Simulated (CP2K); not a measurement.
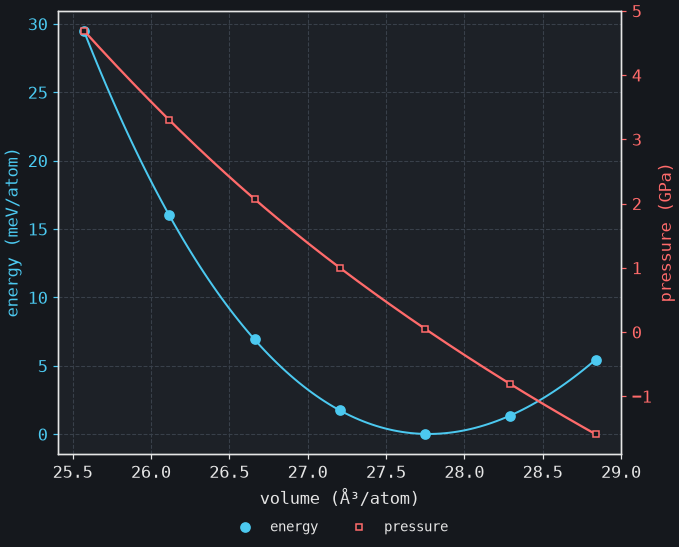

The plot gives the computed energy and pressure against volume for Sn, space group Im-3m (No. 229).

Cell as given: a = 3.282 Å, b = 3.282 Å, c = 3.282 Å, α = 109.47°, β = 109.47°, γ = 109.47°; 1 atom.

Calculation (CP2K 2026.2): DFT in Gaussian orbitals with a plane-wave density, no spin polarisation; energies at scaled volumes of the given cell, shape and fractions fixed, counted from the fit's minimum, third-order Birch-Murnaghan fit. Level: PBEsol.

| setting | value |
| --- | --- |
| k mesh | 10×10×10 |
| occupations | Fermi–Dirac |
| smearing width | 0.05 eV |
| potentials | GTH PBE with UZH TZVP basis |
| density cutoff | 6123 eV |
| program settings | ngrids 4, basis sets Sn TZVP-MOLOPT-PBE-GTH-q4, cutoff ry 450 Ry, rel cutoff ry 60 Ry |

Q: How stiff is the solid, and where is its volume at rest?

A: A third-order Birch–Murnaghan fit gives V0 = 27.77 Å³/atom, B0 = 45.9 GPa and B′ = 5.0.

Q: What does the pressure do across the range?

A: It falls from 4.69 GPa at volume 25.57 Å³/atom to −1.59 GPa at 28.84 Å³/atom, and changes sign near 27.78 Å³/atom.

The computed values:

```json
{"volume (Å³/atom)": "25.57", "energy (meV/atom)": "29.50", "pressure (GPa)": "4.69"}
{"volume (Å³/atom)": "26.12", "energy (meV/atom)": "15.99", "pressure (GPa)": "3.30"}
{"volume (Å³/atom)": "26.66", "energy (meV/atom)": "6.93", "pressure (GPa)": "2.07"}
{"volume (Å³/atom)": "27.20", "energy (meV/atom)": "1.75", "pressure (GPa)": "1.00"}
{"volume (Å³/atom)": "27.75", "energy (meV/atom)": "0.00", "pressure (GPa)": "0.05"}
{"volume (Å³/atom)": "28.29", "energy (meV/atom)": "1.33", "pressure (GPa)": "-0.81"}
{"volume (Å³/atom)": "28.84", "energy (meV/atom)": "5.44", "pressure (GPa)": "-1.59"}
```

Timing: the PBEsol equation of state behind this needed 79 s on one thread of Arm Neoverse V2. The host was shared, so the time is rough.
